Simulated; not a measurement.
# Ca_Sn (0) in a 72-atom cell of SnO2 (P4_2/mnm)

One charge state (0) of a substitutional impurity in SnO2 (P4_2/mnm), run in a cell of 72 host atoms with 1 Sn taken out and 1 Ca put in.

Program: an electronic-structure code. Level of theory: plane-wave PAW DFT, r2SCAN and PBEsol; relaxation and single points of a defect supercell. Results are calculated unless marked as measured.

## (1) Set-up

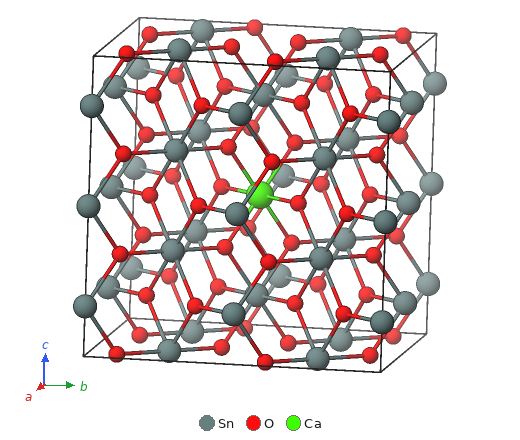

Start, viewed slightly off an axis; tin teal, oxygen red, calcium green. Some periodic images of atoms are drawn too.

The cell holds 72 atoms: 23 Sn, 48 O and 1 Ca. Cell: a = 9.516 Å, b = 9.516 Å, c = 9.602 Å, α = 90.0°, β = 90.0°, γ = 90.0°. It derives from SnO2 (space group P4_2/mnm). Nearest the centre at fractional (0.500, 0.500, 0.667): Ca68 at 0.00 Å, O71 at 2.06 Å, O18 at 2.06 Å, O28 at 2.07 Å, O45 at 2.07 Å, O34 at 2.07 Å, O51 at 2.07 Å, Sn62 at 3.20 Å.

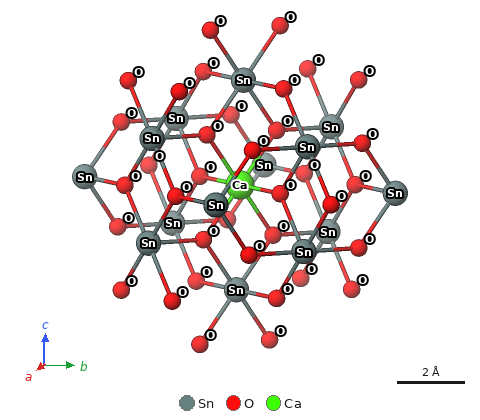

The atoms within 5 Å of the centre.

As a file:

```xyz
72
Lattice="9.5155 0.0000 0.0000 0.0000 9.5155 0.0000 0.0000 0.0000 9.6020" Properties=species:S:1:pos:R:3 pbc="T T T"
Sn    2.3789    2.3789    1.6003
Sn    0.0000    0.0000    0.0000
O     0.9233    3.8345    1.6003
O     3.8345    0.9233    1.6003
O     1.4556    1.4556    0.0000
O     3.3022    3.3022    0.0000
Sn    2.3789    2.3789    4.8010
Sn    0.0000    0.0000    3.2007
O     0.9233    3.8345    4.8010
O     3.8345    0.9233    4.8010
O     1.4556    1.4556    3.2007
O     3.3022    3.3022    3.2007
Sn    2.3789    2.3789    8.0017
Sn    0.0000    0.0000    6.4014
O     0.9233    3.8345    8.0017
O     3.8345    0.9233    8.0017
O     1.4556    1.4556    6.4014
O     3.3022    3.3022    6.4014
Sn    2.3789    7.1366    1.6003
Sn    0.0000    4.7578    0.0000
O     0.9233    8.5922    1.6003
O     3.8345    5.6810    1.6003
O     1.4556    6.2134    0.0000
O     3.3022    8.0599    0.0000
Sn    2.3789    7.1366    4.8010
Sn    0.0000    4.7578    3.2007
O     0.9233    8.5922    4.8010
O     3.8345    5.6810    4.8010
O     1.4556    6.2134    3.2007
O     3.3022    8.0599    3.2007
Sn    2.3789    7.1366    8.0017
Sn    0.0000    4.7578    6.4014
O     0.9233    8.5922    8.0017
O     3.8345    5.6810    8.0017
O     1.4556    6.2134    6.4014
O     3.3022    8.0599    6.4014
Sn    7.1366    2.3789    1.6003
Sn    4.7578    0.0000    0.0000
O     5.6810    3.8345    1.6003
O     8.5922    0.9233    1.6003
O     6.2134    1.4556    0.0000
O     8.0599    3.3022    0.0000
Sn    7.1366    2.3789    4.8010
Sn    4.7578    0.0000    3.2007
O     5.6810    3.8345    4.8010
O     8.5922    0.9233    4.8010
O     6.2134    1.4556    3.2007
O     8.0599    3.3022    3.2007
Sn    7.1366    2.3789    8.0017
Sn    4.7578    0.0000    6.4014
O     5.6810    3.8345    8.0017
O     8.5922    0.9233    8.0017
O     6.2134    1.4556    6.4014
O     8.0599    3.3022    6.4014
Sn    7.1366    7.1366    1.6003
Sn    4.7578    4.7578    0.0000
O     5.6810    8.5922    1.6003
O     8.5922    5.6810    1.6003
O     6.2134    6.2134    0.0000
O     8.0599    8.0599    0.0000
Sn    7.1366    7.1366    4.8010
Sn    4.7578    4.7578    3.2007
O     5.6810    8.5922    4.8010
O     8.5922    5.6810    4.8010
O     6.2134    6.2134    3.2007
O     8.0599    8.0599    3.2007
Sn    7.1366    7.1366    8.0017
Ca    4.7578    4.7578    6.4014
O     5.6810    8.5922    8.0017
O     8.5922    5.6810    8.0017
O     6.2134    6.2134    6.4014
O     8.0599    8.0599    6.4014
```

The host's dielectric constants go in as inputs: (4.60, 4.60, 4.91) for the electrons alone, (13.48, 13.48, 10.42) with the ions, from a response run on this crystal (DFPT, PBEsol) at that run's own cell.

The cell's shortest repeat is 9.5 Å.

## (2) Relaxation, r2SCAN

Each atom starts 0.05 Å or so off its site in a random direction: a symmetric start keeps its symmetry, and would miss off-centre moves and Jahn–Teller distortions. Forces are taken at one point at (¼, ¼, ¼).

q0.relax/input.yaml reads:

```yaml
crystal:
  lattice:
    - [4.75775154, 0.0, 0.0]
    - [0.0, 4.75775154, 0.0]
    - [0.0, 0.0, 3.20068146]
  atoms:
    - { symbol: Sn, position: [0.5, 0.5, 0.5] }
    - { symbol: Sn, position: [0.0, 0.0, 0.0] }
    - { symbol: O, position: [0.19405723, 0.80594277, 0.5] }
    - { symbol: O, position: [0.80594277, 0.19405723, 0.5] }
    - { symbol: O, position: [0.30594277, 0.30594277, 0.0] }
    - { symbol: O, position: [0.69405723, 0.69405723, 0.0] }
  supercell: [2, 2, 3]
  defects: [{ substitution: { at: 67, symbol: Ca } }]
basis:
  ecutwfc: 500
  xc_grid: 2
hamiltonian:
  xc: r2scan
  pseudopotentials: { kind: paw, paw: { folder: soft_1 } }
kpoints:
  mp_grid: { grid: [1, 1, 1], shift: [0.25, 0.25, 0.25] }
scf:
  occupations: { method: fixed }
  max_iter: 80
output:
  forces: true
  charged_corrections: { epsilon: [4.6, 4.6, 4.91], static_epsilon: [13.48, 13.48, 10.42] }
relax:
  f_tol: 0.02
  max_steps: 80
  random_displacement: { amplitude: 0.05, seed: 2111 }
checkpoint:
  write: "../q0.relax.run"
  compress: false
  write_wavefunctions: true
  write_every: 100000
```

Run with:

```console
$ dft run input.yaml --threads 8 --pin off --max-ram 15073MiB --backend cpu --events-out ev --progress --plain --runs-dir out
```

Numbers of over 12 decimals in the logs are rounded to 6 here.

What it wrote:

```text
[... repeated set-up lines and file paths are left out, and long positions are rounded to six places ...]
Engine: dft, aarch64-unknown-linux-gnu
Pseudopotentials: kind: paw
Pseudopotential: Sn, paw, valence charge 14, recommended cutoff 500 eV (meta_gga), soft_1/Sn.paw
Pseudopotential: O, paw, valence charge 6, recommended cutoff 500 eV (meta_gga), soft_1/O.paw
Pseudopotential: Ca, paw, valence charge 10, recommended cutoff 500 eV (meta_gga), soft_1/Ca.paw
Functional definition: r2SCAN
  parameter k0 = 0.174
  parameter k1 = 0.065
  parameter a1 = 4.9479
  exchange = r2scan_x(k0 = k0, k1 = k1, a1 = a1)
  correlation = r2scan_c
Crystal: 72 atoms, lattice volume = 869.415 Å³
Basis set: ecut = 500 eV, 22119 PW (Γ), exchange–correlation on 144×144×144 points (8 copies of the dense FFT grid, shifted against one another)
Bands: 382, of which v1, the nominal top of the filled ones, is band 310 counted from 1 (309 counted from 0)
Symmetry: 1 space group operations
k-points: 1
Non-local potential: Sn, projectors of the file, l = 0: 2, l = 1: 2, l = 2: 2, l = 3: 1
Non-local potential: O, projectors of the file, l = 0: 2, l = 1: 2, l = 2: 1
Non-local potential: Ca, projectors of the file, l = 0: 3, l = 1: 2, l = 2: 2
PAW form: soft (Blöchl's): semilocal exchange-correlation on the pseudo side does not see the compensation charge
PAW frozen core: Sn, regenerated for the run's functional (the file was generated under x = pbe(κ = 0.804, μ = 0.219515), c = pbe(β = 0.066725))
PAW frozen core: O, regenerated for the run's functional (the file was generated under x = pbe(κ = 0.804, μ = 0.219515), c = pbe(β = 0.066725))
PAW frozen core: Ca, regenerated for the run's functional (the file was generated under x = pbe(κ = 0.804, μ = 0.219515), c = pbe(β = 0.066725))
PAW one-centre angular grid: Sn, 590 points (default); XC on 160 Gauss nodes
PAW one-centre angular grid: O, 302 points (default); XC on 160 Gauss nodes
PAW one-centre angular grid: Ca, 302 points (default); XC on 160 Gauss nodes
Initial density: superposition of atomic densities (chi_scale 0.1, normalization cell, long waves kept (reshape's long-wave potential 0.12 eV rms))
Initial wavefunctions: pseudopotential atomic-orbital guess
Functional: x = r2scan, c = r2scan; τ floored in thin density (d = 2e-4 eV/Å³)
SCF iter   1: F=—  HF=-168017.577631 eV  |F-HF|=—  |Δ(HF+E_count)|=         —  Δρ=8.32e-2  dr2=7.21e1  dr2_τ=6.11e0  ethr=3.10e-3  ⟨swp⟩=4.0  Hψ=1215  notcnv=0  defer=70
preconditioner: auto → Resta (q_TF=auto, 2.579 Å⁻¹)  ε∞=3.2  [insulator: Δε(μ)=0.220 eV  Ē_g=20.927 eV  n_scr=250 (ndim 8)  ℏωp=31.3 eV  f_vac=0.000  ε∞_Penn≈3.2]
SCF iter   2: F=—  HF=-168007.896990 eV  |F-HF|=—  |Δ(HF+E_count)|=    9.68e0  Δρ=4.88e-2  dr2=1.51e1  dr2_τ=1.30e0  ethr=3.10e-3  ⟨swp⟩=3.0  Hψ=731  notcnv=0  defer=70
SCF iter   3: F=—  HF=-168009.028204 eV  |F-HF|=—  |Δ(HF+E_count)|=    1.13e0  Δρ=3.39e-2  dr2=1.18e1  dr2_τ=8.72e-1  ethr=2.43e-3  ⟨swp⟩=2.0  Hψ=726  notcnv=0  defer=70
SCF iter   4: F=—  HF=-168008.192692 eV  |F-HF|=—  |Δ(HF+E_count)|=   8.36e-1  Δρ=1.80e-2  dr2=3.57e0  dr2_τ=1.77e-1  ethr=1.90e-3  ⟨swp⟩=2.0  Hψ=565  notcnv=0  defer=70
SCF iter   5: F=—  HF=-168009.038245 eV  |F-HF|=—  |Δ(HF+E_count)|=   8.46e-1  Δρ=3.59e-2  dr2=1.53e1  dr2_τ=7.62e-1  ethr=5.75e-4  ⟨swp⟩=3.0  Hψ=507  notcnv=0  defer=70  recentre
SCF iter   6: F=—  HF=-168008.152243 eV  |F-HF|=—  |Δ(HF+E_count)|=   8.86e-1  Δρ=1.65e-2  dr2=3.53e0  dr2_τ=1.28e-1  ethr=5.75e-4  ⟨swp⟩=2.0  Hψ=561  notcnv=0  defer=70
SCF iter   7: F=—  HF=-168008.024537 eV  |F-HF|=—  |Δ(HF+E_count)|=   1.28e-1  Δρ=5.98e-3  dr2=3.58e-1  dr2_τ=1.44e-2  ethr=5.70e-4  ⟨swp⟩=2.0  Hψ=316  notcnv=0  defer=68
SCF iter   8: F=—  HF=-168008.016086 eV  |F-HF|=—  |Δ(HF+E_count)|=   8.45e-3  Δρ=4.89e-3  dr2=2.56e-1  dr2_τ=1.95e-2  ethr=5.78e-5  ⟨swp⟩=3.0  Hψ=468  notcnv=0  defer=70
SCF iter   9: F=—  HF=-168008.009664 eV  |F-HF|=—  |Δ(HF+E_count)|=   6.42e-3  Δρ=3.74e-3  dr2=1.49e-1  dr2_τ=6.40e-3  ethr=4.14e-5  ⟨swp⟩=2.0  Hψ=418  notcnv=0  defer=70
SCF iter  10: F=—  HF=-168008.008841 eV  |F-HF|=—  |Δ(HF+E_count)|=   8.23e-4  Δρ=2.58e-3  dr2=7.45e-2  dr2_τ=5.10e-3  ethr=2.41e-5  ⟨swp⟩=2.0  Hψ=335  notcnv=0  defer=70
SCF iter  11: F=—  HF=-168008.005364 eV  |F-HF|=—  |Δ(HF+E_count)|=   3.48e-3  Δρ=1.27e-3  dr2=1.94e-2  dr2_τ=8.12e-4  ethr=1.20e-5  ⟨swp⟩=2.0  Hψ=328  notcnv=0  defer=70
SCF iter  12: F=—  HF=-168008.004587 eV  |F-HF|=—  |Δ(HF+E_count)|=   7.77e-4  Δρ=6.29e-4  dr2=4.58e-3  dr2_τ=1.48e-4  ethr=3.12e-6  ⟨swp⟩=2.0  Hψ=316  notcnv=0  defer=69
SCF iter  13: F=—  HF=-168008.005611 eV  |F-HF|=—  |Δ(HF+E_count)|=   1.02e-3  Δρ=4.20e-4  dr2=1.86e-3  dr2_τ=1.19e-4  ethr=7.38e-7  ⟨swp⟩=2.0  Hψ=326  notcnv=0  defer=67
SCF iter  14: F=—  HF=-168008.005533 eV  |F-HF|=—  |Δ(HF+E_count)|=   7.86e-5  Δρ=1.97e-4  dr2=3.42e-4  dr2_τ=2.18e-5  ethr=2.99e-7  ⟨swp⟩=2.0  Hψ=335  notcnv=0  defer=67
SCF iter  15: F=—  HF=-168008.005541 eV  |F-HF|=—  |Δ(HF+E_count)|=   8.45e-6  Δρ=1.15e-4  dr2=1.22e-4  dr2_τ=9.69e-6  ethr=5.52e-8  ⟨swp⟩=2.0  Hψ=459  notcnv=0  defer=67
SCF iter  16: F=—  HF=-168008.005543 eV  |F-HF|=—  |Δ(HF+E_count)|=   1.55e-6  Δρ=6.05e-5  dr2=3.81e-5  dr2_τ=2.46e-6  ethr=1.97e-8  ⟨swp⟩=2.0  Hψ=324  notcnv=0  defer=67
SCF iter  17: F=-168008.005538 eV  HF=-168008.005544 eV  |F-HF|=5.59e-6  |Δ(HF+E_count)|=   1.11e-6  Δρ=3.14e-5  dr2=9.28e-6  dr2_τ=5.81e-7  ethr=1.61e-9  ⟨swp⟩=3.0  Hψ=991  notcnv=0
SCF 1 converged in 17 iterations: F = -168008.005538 eV  dr2 = 9.28e-6
  greatest PAW one-centre occupation: 0.996 electrons in one spin orbital (limit 2), on the Ca atom at site 67 (counted from 0), in its partial waves of l = 0
relax step   1: F+E_penalty+E_count = -168008.00553834 eV  Δ(F+E_penalty+E_count) = +0.000e0 eV  max|allowed force component| = 3.478e0 eV/Å  Δτ_max = 0.0000 Å  (17 SCF iters, dr2 threshold 1.00e-5 eV, accepted)
[... the SCF cycles and remarks between the steps are left out from here to the last step ...]
relax step   2: F+E_penalty+E_count = -168010.90430183 eV  Δ(F+E_penalty+E_count) = -2.899e0 eV  max|allowed force component| = 9.731e-1 eV/Å  Δτ_max = 0.1612 Å  (11 SCF iters, dr2 threshold 1.00e-4 eV, accepted)
relax step   3: F+E_penalty+E_count = -168011.32334407 eV  Δ(F+E_penalty+E_count) = -4.190e-1 eV  max|allowed force component| = 1.176e-1 eV/Å  Δτ_max = 0.0782 Å  (11 SCF iters, dr2 threshold 5.92e-5 eV, accepted)
relax step   4: F+E_penalty+E_count = -168011.33444889 eV  Δ(F+E_penalty+E_count) = -1.110e-2 eV  max|allowed force component| = 2.519e-2 eV/Å  Δτ_max = 0.0196 Å  (10 SCF iters, dr2 threshold 8.64e-7 eV, accepted)
SCF iter   1: F=—  HF=-168011.333432 eV  |F-HF|=—  |Δ(HF+E_count)|=         —  Δρ=2.46e-4  dr2=3.03e-4  dr2_τ=1.88e-3  ethr=4.73e-7  ⟨swp⟩=4.0  Hψ=762  notcnv=0  defer=70
SCF iter   2: F=—  HF=-168011.333588 eV  |F-HF|=—  |Δ(HF+E_count)|=   1.56e-4  Δρ=1.72e-4  dr2=2.48e-4  dr2_τ=1.80e-5  ethr=4.90e-8  ⟨swp⟩=2.0  Hψ=724  notcnv=0  defer=67
SCF iter   3: F=—  HF=-168011.333627 eV  |F-HF|=—  |Δ(HF+E_count)|=   3.83e-5  Δρ=1.51e-4  dr2=2.35e-4  dr2_τ=1.61e-5  ethr=4.00e-8  ⟨swp⟩=2.0  Hψ=464  notcnv=0  defer=67
SCF iter   4: F=—  HF=-168011.333602 eV  |F-HF|=—  |Δ(HF+E_count)|=   2.41e-5  Δρ=4.83e-5  dr2=2.64e-5  dr2_τ=1.60e-6  ethr=3.79e-8  ⟨swp⟩=2.0  Hψ=460  notcnv=0  defer=67
SCF iter   5: F=—  HF=-168011.334695 eV  |F-HF|=—  |Δ(HF+E_count)|=   1.09e-3  Δρ=6.93e-5  dr2=6.39e-5  dr2_τ=3.08e-6  ethr=4.25e-9  ⟨swp⟩=2.0  Hψ=463  notcnv=0  defer=67  recentre
SCF iter   6: F=—  HF=-168011.334692 eV  |F-HF|=—  |Δ(HF+E_count)|=   2.30e-6  Δρ=2.14e-5  dr2=5.42e-6  dr2_τ=3.56e-7  ethr=4.25e-9  ⟨swp⟩=2.0  Hψ=459  notcnv=0  defer=67
SCF iter   7: F=—  HF=-168011.334692 eV  |F-HF|=—  |Δ(HF+E_count)|=   1.79e-7  Δρ=9.44e-6  dr2=8.73e-7  dr2_τ=7.12e-8  ethr=8.74e-10  ⟨swp⟩=2.0  Hψ=326  notcnv=0  defer=67
SCF iter   8: F=—  HF=-168011.334692 eV  |F-HF|=—  |Δ(HF+E_count)|=   4.05e-8  Δρ=3.89e-6  dr2=1.22e-7  dr2_τ=1.37e-8  ethr=1.41e-10  ⟨swp⟩=2.0  Hψ=451  notcnv=0  defer=67
SCF iter   9: F=-168011.334692 eV  HF=-168011.334692 eV  |F-HF|=9.46e-9  |Δ(HF+E_count)|=   1.44e-8  Δρ=2.29e-6  dr2=3.35e-8  dr2_τ=4.39e-9  ethr=1.61e-11  ⟨swp⟩=4.0  Hψ=1073  notcnv=0
SCF 5 converged in 9 iterations: F = -168011.334692 eV  dr2 = 3.35e-8
relax step   5: F+E_penalty+E_count = -168011.33469221 eV  Δ(F+E_penalty+E_count) = -2.433e-4 eV  max|allowed force component| = 6.483e-3 eV/Å  Δτ_max = 0.0021 Å  (9 SCF iters, accepted)
NSCF: frozen V_eff on 1 k-points
the band table was solved once a step of the walk had ended and its energy, with any forces and stress, was formed, with the checks that follow a solve (1667 applications of the Hamiltonian). They found nothing against the state; [...]
iter 1 solved again at ethr=5.38e-12 eV; its pass at ethr=3.10e-3 eV (dr2=3.34e-8 eV) is discarded
SCF iter   1: F=—  HF=-168011.334692 eV  |F-HF|=—  |Δ(HF+E_count)|=         —  Δρ=2.29e-6  dr2=3.35e-8  dr2_τ=4.38e-9  ethr=5.38e-12  ⟨swp⟩=1.0  Hψ=1062  notcnv=0
SCF iter   2: F=-168011.334692 eV  HF=-168011.334692 eV  |F-HF|=3.79e-8  |Δ(HF+E_count)|=   2.14e-8  Δρ=2.34e-6  dr2=5.81e-8  dr2_τ=3.75e-9  ethr=5.38e-12  ⟨swp⟩=3.0  Hψ=1002  notcnv=0
SCF 6 converged in 2 iterations: F = -168011.334692 eV  dr2 = 5.81e-8
NSCF: frozen V_eff on 1 k-points
the band table was solved once a step of the walk had ended and its energy, with any forces and stress, was formed, with the checks that follow a solve (1212 applications of the Hamiltonian). They found nothing against the state; [...]
SCF converged after 2 iterations
Free energy (F): -168011.334692 eV
Harris-Foulkes:  -168011.334692 eV  (|F-HF|=3.79e-8)
Internal energy: -168011.334692 eV  (E = F + TS)
E sigma→0 (E₀):  -168011.334692 eV
Fermi energy:    8.432750 eV
--- Per-component energies (eV) ---
  E_band       = -2013.331598
  E_kinetic    = 12350.697406
  E_local      = -38368.739443  (includes V_loc(G=0)·N_el)
  E_nonlocal   = 5924.153527
  E_hartree    = 17365.269854
  E_xc         = -6169.268311
  E_vxc        = -7010.336993  (∫ρ·V_xc dr)
  E_paw        = -109994.647149  (= ΣΔE_a)
  E_vpaw       = -10079.529849  (= ΣTr[D̂ρ^β])
  E_aug_tail   = 0.014876  (compensation charges beyond the density's cutoff)
  E_vtau       = 439.869271  (kinetic-family band-sum trace: ∫τ·v_τ [+ j·A + Jᵃ·Aᵃ] dr)
  E_ewald      = -49133.973999
  E_core_change = 15.158548  (= ΣΔE_core)
  E_smearing   = -0.000000  (= −TS)
  E_closure    = -0.000000  (closes the sum)
  Σ components = -168011.334692   (vs F -168011.334692, Δ=0.00e0)
--- Forces (eV/Å), atoms counted from 1 ---
  atom   1  Sn     0.00233230     0.00062912     0.00198889
  atom   2  Sn     0.00073442    -0.00381396     0.00165050
  [... 15 atoms left out ...]
  atom  18  O      0.00000847     0.00100258     0.00210683
  [... 9 atoms left out ...]
  atom  28  O      0.00338539    -0.00285392    -0.00217466
  [... 5 atoms left out ...]
  atom  34  O      0.00307047    -0.00242707     0.00182136
  [... 10 atoms left out ...]
  atom  45  O     -0.00495474     0.00419474    -0.00312506
  [... 5 atoms left out ...]
  atom  51  O     -0.00251595     0.00230228     0.00157311
  [... 1 atom left out ...]
  atom  53  O     -0.00355608    -0.00414578    -0.00098452
  [... 2 atoms left out ...]
  atom  56  Sn    -0.00289484     0.00137892     0.00400803
  [... 5 atoms left out ...]
  atom  62  Sn     0.00483928    -0.00646483    -0.00278528
  [... 5 atoms left out ...]
  atom  68  Ca    -0.00238772    -0.00180526     0.00065220
  [... 2 atoms left out ...]
  atom  71  O      0.00077813    -0.00013336    -0.00130159
  [... 1 atom left out ...]
  max |Σ_I F_I| component: 6.23e-4 eV/Å
--- Band table (eV) ---
  k-point 0: bands = ["-28.6699", "-12.8989", "-12.8866", "-12.8209", [... 374 left out ...] "20.5811", "20.7282", "20.7935", "20.8265"]
--- Relaxed structure (5 steps of the walk, 5 accepted, 0 SCFs on fresh bases) ---
  F+E_penalty+E_count = -168011.33469221 eV   max|allowed force component| = 6.483e-3 eV/Å
  atoms:
    - { symbol: Sn, position: [0.249805, 0.250092, 0.166732] }
    - { symbol: Sn, position: [-0.000269, 5.90809528344184e-5, 0.000343] }
    [... 15 atoms left out ...]
    - { symbol: O, position: [0.337142, 0.337339, 0.666686] }
    [... 9 atoms left out ...]
    - { symbol: O, position: [0.396367, 0.602952, 0.482934] }
    [... 5 atoms left out ...]
    - { symbol: O, position: [0.396713, 0.603288, 0.850310] }
    [... 10 atoms left out ...]
    - { symbol: O, position: [0.602762, 0.396732, 0.482883] }
    [... 5 atoms left out ...]
    - { symbol: O, position: [0.603097, 0.397081, 0.850318] }
    [... 1 atom left out ...]
    - { symbol: O, position: [0.652493, 0.153386, 0.666567] }
    [... 2 atoms left out ...]
    - { symbol: Sn, position: [0.499861, 0.500126, 0.000669] }
    [... 5 atoms left out ...]
    - { symbol: Sn, position: [0.499631, 0.499991, 0.332552] }
    [... 5 atoms left out ...]
    - { symbol: Ca, position: [0.499826, 0.500069, 0.666605] }
    [... 2 atoms left out ...]
    - { symbol: O, position: [0.662442, 0.662787, 0.666542] }
    [... 1 atom left out ...]
```

It took 2 min on 8 threads of Arm Neoverse V1, shared host; peak memory 2.8 GiB.

Step by step:

```tsv
step	energy less that of the first step (eV)	largest force component (eV/Å)
1	0.0000	3.4775
2	-2.8988	0.9731
3	-3.3178	0.1176
4	-3.3289	0.0252
5	-3.3292	0.0065
```

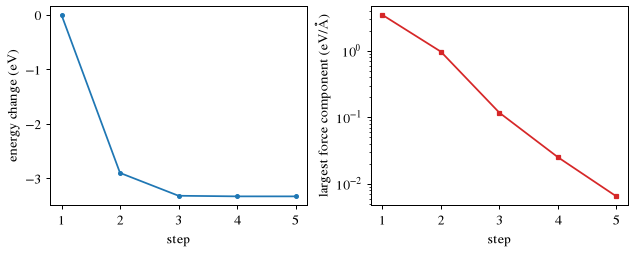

Energy and largest force along the relaxation.

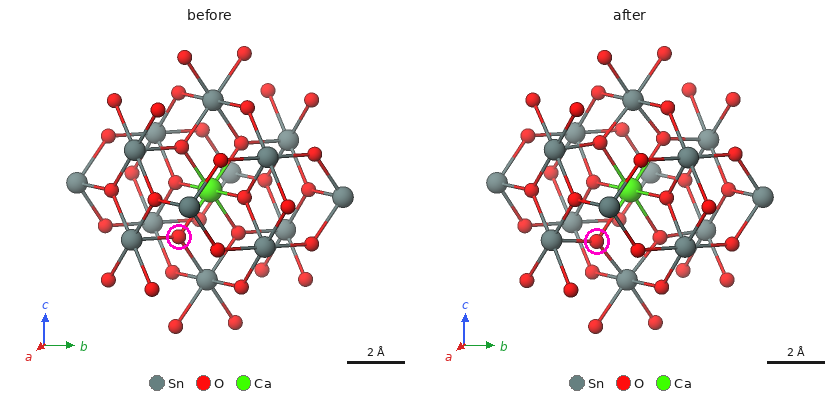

Before and after: the atoms that start within 5 Å of the centre. O45, which moves most, is ringed if it is among them.

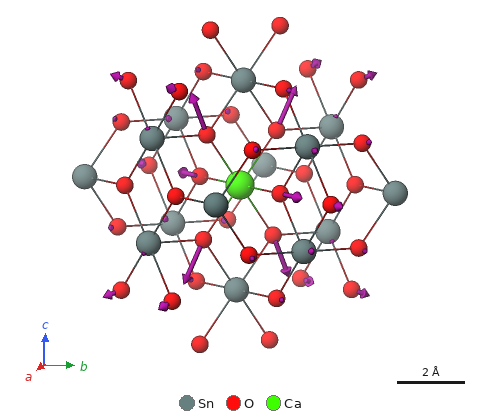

Displacements in the relaxation from the typed sites near the centre, exaggerated, the mean shift taken out; the longest in the cell stands for 0.18 Å.

The atoms that moved most (Å, from the sites as typed, ahead of the random displacement, the mean shift of all atoms taken out):

```tsv
atom	dx	dy	dz	length
O45	0.057	-0.060	-0.164	0.183
O51	0.060	-0.056	0.164	0.183
O34	-0.057	0.059	0.164	0.183
O28	-0.060	0.056	-0.163	0.183
O71	0.092	0.093	-0.001	0.131
O18	-0.092	-0.092	0.001	0.130
O48	0.051	-0.033	-0.021	0.064
O23	-0.051	0.033	0.021	0.064
```

The largest force component ends at 0.0065 eV/Å, within the tolerance of 0.02 eV/Å. The energy fell by 3.33 eV, counted from the randomly displaced start.

Neighbours of Ca68 at the end:

```tsv
atom	distance (Å)
O71	2.189
O18	2.190
O51	2.244
O28	2.245
O45	2.245
O34	2.245
Sn62	3.208
Sn56	3.208
```

[end of part 1 of 2]

[Logs are printed without paths, hosts, clocks, repeated set-up lines and the standing remarks that a program may print on its own settings, such as how far it seeks lower states.]

[Hosts, paths, dates, database ids (printed as entryN), source tags and the programs' standing remarks are cut or masked in the printed files.]

[A defect's name tells the site on which it was built; relaxed atoms can leave that site.]

[For some hosts the program warned that the k-mesh of the response run may be too coarse for force constants and the static dielectric constant; such warnings are not shown here.]
